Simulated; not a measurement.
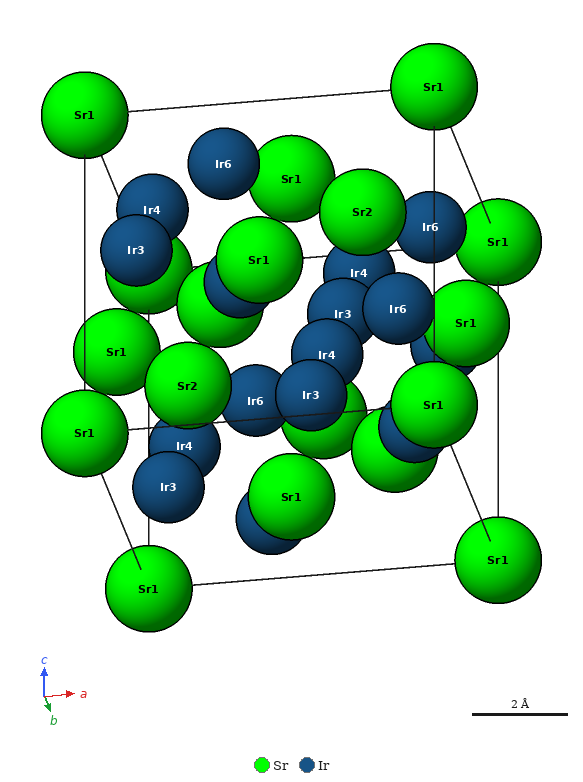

*The structure (spheres-only view of the cell 4 times as large as that of the calculation, set on its symmetry axes, seen at an oblique angle; atoms are numbered from 1 in the order of the input).*

**Run report: SrIr2, single-point calculation**

The run: single-point calculation of SrIr2 (Fd-3m, 6 atoms in the cell). Method and program: DFT, PBE, plane waves, PAW, no spin polarisation.

The structure derives from an entry of the Crystallography Open Database. Figures and captions count atoms from 1; the log counts them from 0 in places.

### Input
```yaml
crystal:
  lattice:
    - [0.0, 3.7750940304, 3.7750940304]
    - [3.7750940304, 0.0, 3.7750940304]
    - [3.7750940304, 3.7750940304, 0.0]
  atoms:
    - { symbol: Sr, position: [0.0, 0.0, 0.0] }
    - { symbol: Sr, position: [0.25, 0.25, 0.25] }
    - { symbol: Ir, position: [0.625, 0.625, 0.625] }
    - { symbol: Ir, position: [0.125, 0.625, 0.625] }
    - { symbol: Ir, position: [0.625, 0.625, 0.125] }
    - { symbol: Ir, position: [0.625, 0.125, 0.625] }
basis:
  ecutwfc: 240.0
kpoints:
  mp_grid: { grid: [8, 8, 8] }
hamiltonian:
  xc: pbe
scf:
  occupations: { method: fermi_dirac, width: 0.15 }
output:
  forces: true
  stress: true
  eigenvalues: true
  write_density: true
  write_potential: true
  elf: true
  volumetric_format: npy
```

Run as:
```bash
dft run input.yaml --threads 1 --pin off --max-ram 2560MiB --backend cpu --events-out ev --progress --plain --runs-dir out
```

### Log
```
Warning: basis.ecutwfc = 240 eV is below the records' recommended 420 eV, and the density's cutoff is lower with it unless basis.ecutrho_ratio is high enough to keep the records' density cutoff: compare with a run at a higher cutoff
band count auto-derived: 54 (N_el = 88.0; filled up to band 44; 53 by the electrons, moments and atoms)
Engine: dft, aarch64-unknown-linux-gnu
Pseudopotentials: kind: paw
Pseudopotential: Sr, paw, valence charge 10, recommended cutoff 420 eV (normal), Sr.paw
Pseudopotential: Ir, paw, valence charge 17, recommended cutoff 420 eV (normal), Ir.paw
Functional definition: PBE
  parameter kappa = 0.804
  parameter beta = 0.06672455060314922
  exchange = pbe_x(kappa = kappa, mu = beta*pi^2/3)
  correlation = pbe_c(beta = beta)
Crystal: 6 atoms, lattice volume = 107.600 Å³
Basis set: ecut = 240 eV, 893 PW (Γ), exchange–correlation on 54×54×54 points (8 copies of the dense FFT grid, shifted against one another)
Bands: 54, of which v1, the nominal top of the filled ones, is band 44 counted from 1 (43 counted from 0)
Symmetry: 48 space group operations
Space group: Fd-3m (ITA 227), of the structure as read, at distance tolerance 4.8e-5 Å
k-points: 29 of 512
Non-local potential: Sr, projectors of the file, l = 0: 3, l = 1: 2, l = 2: 2
Non-local potential: Ir, projectors of the file, l = 0: 3, l = 1: 2, l = 2: 2, l = 3: 1
PAW form: soft (Blöchl's): semilocal exchange-correlation on the pseudo side does not see the compensation charge
PAW one-centre angular grid: Sr, 110 points (default); XC on 64 Gauss nodes
PAW one-centre angular grid: Ir, 590 points (default); XC on 64 Gauss nodes
Initial density: superposition of atomic densities (neutral atoms: chi_scale 0, normalization atom), corrected by the library's trained network
Initial wavefunctions: pseudopotential atomic-orbital guess
Functional: x = pbe(κ = 0.804, μ = 0.2195149727645171), c = pbe(β = 0.06672455060314922)
SCF iter   1: F=—  HF=-54821.754567 eV  |F-HF|=—  |Δ(HF+E_count)|=         —  Δρ=4.24e-2  dr2=8.54e-1  ethr=1.77e-3  ⟨swp⟩=7.3  Hψ=6233  notcnv=0
preconditioner: auto → Kerker (q_TF=auto, 2.638 Å⁻¹)  [metal: Δε(μ)=0.076 eV  Ē_g=9.051 eV  σ=0.150 eV  W_gap=0.12  n_scr=26 (ndim 8)  ℏωp=25.8 eV  f_vac=0.000  D(μ)=5.13/eV (n_scr^D=58)]
SCF iter   2: F=—  HF=-54821.493731 eV  |F-HF|=—  |Δ(HF+E_count)|=   2.61e-1  Δρ=2.15e-2  dr2=1.95e-1  ethr=9.70e-4  ⟨swp⟩=2.8  Hψ=3103  notcnv=0
SCF iter   3: F=—  HF=-54821.431658 eV  |F-HF|=—  |Δ(HF+E_count)|=   6.21e-2  Δρ=3.08e-3  dr2=8.66e-3  ethr=2.21e-4  ⟨swp⟩=2.0  Hψ=2938  notcnv=0
SCF iter   4: F=—  HF=-54821.430538 eV  |F-HF|=—  |Δ(HF+E_count)|=   1.12e-3  Δρ=5.05e-4  dr2=8.80e-5  ethr=9.84e-6  ⟨swp⟩=2.0  Hψ=2000  notcnv=0
SCF iter   5: F=—  HF=-54821.430535 eV  |F-HF|=—  |Δ(HF+E_count)|=   2.04e-6  Δρ=7.44e-5  dr2=2.33e-6  ethr=1.00e-7  ⟨swp⟩=2.2  Hψ=2487  notcnv=0
SCF iter   6: F=-54821.430536 eV  HF=-54821.430536 eV  |F-HF|=8.85e-9  |Δ(HF+E_count)|=   4.01e-7  Δρ=8.66e-6  dr2=5.01e-8  ethr=1.14e-10  ⟨swp⟩=11.1  Hψ=11023  notcnv=0
SCF 1 converged in 6 iterations: F = -54821.430536 eV  dr2 = 5.01e-8
  greatest PAW one-centre occupation: 1.020 electrons in one spin orbital (limit 2), on the Ir atom at site 2 (counted from 0), in its partial waves of l = 1
```

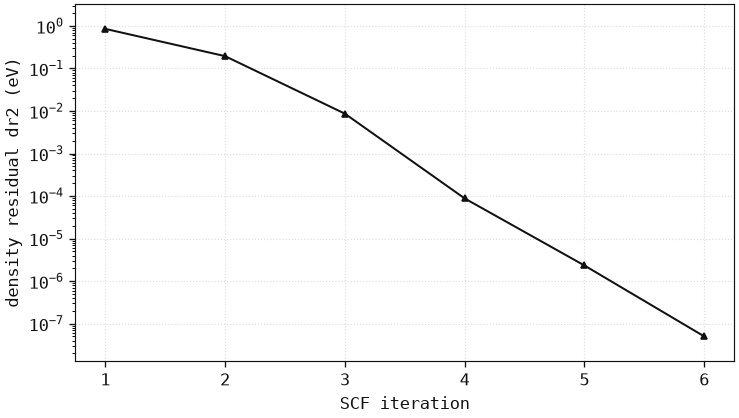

*Convergence of the self-consistent field: density residual dr2 against the SCF iteration.*

The residual falls at every step.

```
SCF converged after 6 iterations
Free energy (F): -54821.430536 eV
Harris-Foulkes:  -54821.430536 eV  (|F-HF|=8.85e-9)
Internal energy: -54821.042784 eV  (E = F + TS)
E sigma→0 (E₀):  -54821.236660 eV
Entropy (-TS):   -0.387752 eV (-64.625 meV/atom)
Fermi energy:    18.382315 eV
--- Per-component energies (eV) ---
  E_band       = -738.940064
  E_kinetic    = 3014.746207
  E_local      = -7384.789237  (includes V_loc(G=0)·N_el)
  E_nonlocal   = 669.692373
  E_hartree    = 2746.043821
  E_xc         = -1427.160249
  E_vxc        = -1536.539998  (∫ρ·V_xc dr)
  E_paw        = -42268.749194  (= ΣΔE_a)
  E_vpaw       = -994.147393  (= ΣTr[D̂ρ^β])
  E_aug_tail   = 0.009923  (compensation charges beyond the density's cutoff)
  E_ewald      = -10170.836428
  E_smearing   = -0.387752  (= −TS)
  E_closure    = -0.000000  (closes the sum)
  Σ components = -54821.430536   (vs F -54821.430536, Δ=0.00e0)
--- Forces (eV/Å), atoms counted from 1 ---
  atom   1  Sr     0.00000000    -0.00000000    -0.00000000
  atom   2  Sr     0.00000000    -0.00000000    -0.00000000
  atom   3  Ir     0.00000000    -0.00000000     0.00000000
  atom   4  Ir     0.00000000     0.00000000     0.00000000
  atom   5  Ir     0.00000000     0.00000000     0.00000000
  atom   6  Ir     0.00000000     0.00000000    -0.00000000
  max |Σ_I F_I| component: 1.19e-17 eV/Å
--- Stress (GPa, compression-positive) ---
       16.197133      -0.000000       0.000000
       -0.000000      16.197133       0.000000
        0.000000       0.000000      16.197133
  P = ⅓ Tr σ = 16.1971 GPa (161.971 kbar)
--- Band table (eV; the first three rows and the last of 29) ---
  k-point 0: bands = ["-74.0960", "-74.0428", "-74.0428", "-74.0428", "-31.3401", "-30.8177", "-30.8177", "-30.8177", "-30.5160", "-30.5160", "-30.3328", "-30.3328", "-30.3328", "-30.2663", "-30.2663", "-30.2663", "-15.6657", "-15.4032", "1.8671", "1.8671", "1.8671", "2.5053", "2.5053", "2.5053", "9.8163", "12.8012", "12.8635", "12.8635", "12.8635", "14.2418", "14.2418", "15.1259", "15.1259", "15.1259", "17.8260", "17.8260", "17.8260", "18.0873", "18.0873", "18.0873", "18.1923", "18.1923", "19.1547", "19.1547", "19.8460", "19.8460", "19.8460", "19.8971", "20.8663", "20.8663", "20.8663", "23.2269", "23.2269", "23.2269"]
  k-point 1: bands = ["-74.0955", "-74.0455", "-74.0440", "-74.0440", "-31.3311", "-30.8292", "-30.8288", "-30.8288", "-30.5418", "-30.5418", "-30.3732", "-30.3625", "-30.3625", "-30.3022", "-30.3022", "-30.3014", "-15.6581", "-15.4116", "1.8586", "1.8586", "1.8723", "2.4823", "2.5128", "2.5128", "9.9912", "12.8890", "12.9390", "12.9390", "12.9719", "14.2882", "14.2882", "15.0183", "15.1299", "15.1299", "17.5500", "17.6559", "17.6559", "17.7938", "17.7938", "18.0054", "18.0925", "18.0925", "19.1459", "19.1459", "19.1505", "19.8209", "19.8209", "19.8250", "20.8297", "21.1840", "21.1840", "23.0787", "23.0787", "23.5992"]
  k-point 2: bands = ["-74.0916", "-74.0489", "-74.0433", "-74.0433", "-31.2730", "-30.8039", "-30.7989", "-30.7989", "-30.5236", "-30.5236", "-30.4514", "-30.3757", "-30.3757", "-30.3018", "-30.3018", "-30.2967", "-15.6364", "-15.4316", "1.8446", "1.8446", "1.8619", "2.4655", "2.5352", "2.5352", "10.4519", "13.0556", "13.1890", "13.1890", "13.4349", "14.5143", "14.5143", "14.7793", "15.2093", "15.2093", "16.8423", "17.1951", "17.1951", "17.3652", "17.3652", "17.6871", "17.9782", "18.0476", "18.0476", "18.6548", "18.6548", "19.9191", "20.4373", "20.4373", "20.8334", "21.6293", "21.6293", "22.8028", "22.8028", "24.0690"]
  k-point 28: bands = ["-74.0689", "-74.0689", "-74.0423", "-74.0423", "-30.9890", "-30.9890", "-30.6907", "-30.6907", "-30.4863", "-30.4863", "-30.4301", "-30.4301", "-30.3475", "-30.3475", "-30.3268", "-30.3268", "-15.5320", "-15.5320", "1.7028", "1.7028", "2.1831", "2.1831", "2.6630", "2.6630", "12.6072", "12.6072", "14.1468", "14.1468", "14.7572", "14.7572", "14.8180", "14.8180", "15.5622", "15.5622", "15.6812", "15.6812", "16.1877", "16.1877", "16.4175", "16.4175", "17.4916", "17.4916", "17.5176", "17.5176", "18.7065", "18.7065", "20.1573", "20.1573", "22.5199", "22.5199", "22.8667", "22.8667", "24.1760", "24.1760"]
```

### Summary

| quantity | value |
| --- | --- |
| outcome | converged |
| space group (tolerance 0.01 Å) | Fd-3m (227) |
| electrons treated | 88 |
| free energy | −54821.4305 eV |
| Fermi energy | 18.382 eV |
| gap on the k-point mesh | none (metallic) |
| pressure | 16.20 GPa |
| largest force (length of the vector) | under 0.001 eV/Å |
| hardware | 1 thread of Arm Neoverse N1, 60 GiB of memory available, shared host |
| wall time | 10 s |
| peak memory | 0.41 GiB |

Settings chosen away from the usual ones: volume x 0.91. These settings are looser than, or depart from, a standard set-up, so the numbers are not reference values for this system. Results for this metal are sensitive to the k-point mesh. Warnings of the run: the cutoff is below the recommended one. Spin–orbit coupling is left out, which matters for Ir.
